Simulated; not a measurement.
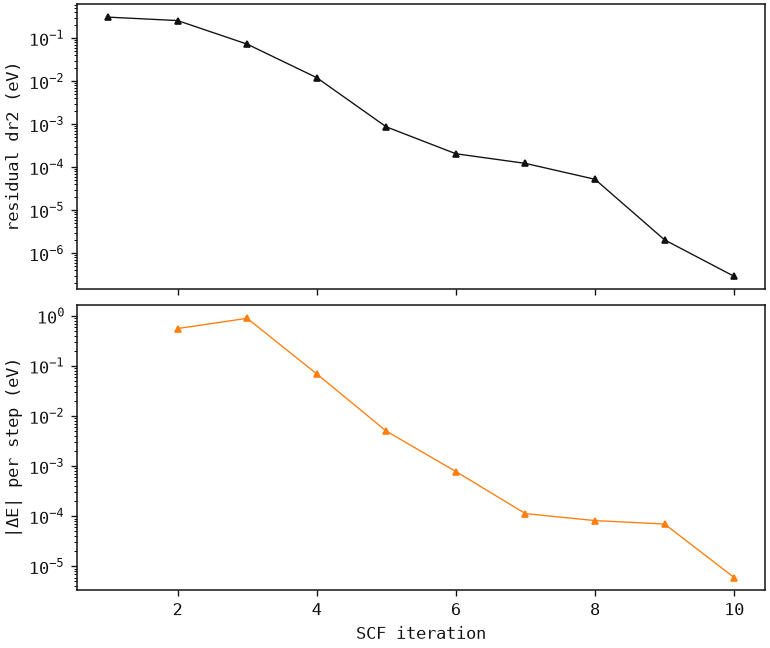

The plot shows the SCF iterations of a calculation: density residual dr2, step-to-step change of the Harris–Foulkes energy.

Program: an electronic-structure code.

```
crystal:
  lattice:
    - [4.3100002207, 0.0431000022, 0.0431000022]
    - [-2.1176744136, 3.7110196803, 0.0157756957]
    - [0.0709, 0.0709, 7.09]
  atoms:
    - { symbol: Cu, position: [0.3333333333, 0.6666666667, 0.0] }
    - { symbol: Cu, position: [0.6666666667, 0.3333333333, 0.5] }
    - { symbol: I, position: [0.3333333333, 0.6666666667, 0.385] }
    - { symbol: I, position: [0.6666666667, 0.3333333333, 0.885] }
kpoints:
  mp_grid: { grid: [11, 11, 6] }
  band_path:
    path:
      - [0.0, 0.0, 0.0]
      - [0.0, -0.5, 0.0]
      - [0.0, 0.0, 0.5]
      - [0.0, 0.0, 0.0]
      - [-0.5, 0.0, 0.0]
      - [-0.5, 0.5, -0.5]
      - [0.0, 0.0, 0.0]
      - [-0.5, 0.0, -0.5]
      - [-0.5, 0.5, 0.0]
    npoints: 5
scf:
  occupations: { method: fermi_dirac, width: 0.03 }
hamiltonian:
  xc: pbe
  pseudopotentials: { kind: all_electron, lapw: { basis_error: 0.001 } }
output:
  forces: true
  stress: true
  eigenvalues: true
```

Command:
```bash
dft run input.yaml --threads 1 --pin off --max-ram 4096MiB --backend cpu --events-out ev --progress --plain --runs-dir out
```

### Was self-consistency reached?

It was still iterating, at step 10, when the time limit ended it. The residual is still falling at the last step (down to 2.9 × 10⁻⁷).

The run behind this (4 atoms in its input) was stopped at its time limit after 15 min of wall time on one thread of Intel Xeon Platinum 8375C (Ice Lake), with a peak memory of 2.7 GiB. The host was shared, so the time is rough. The program was a development build.
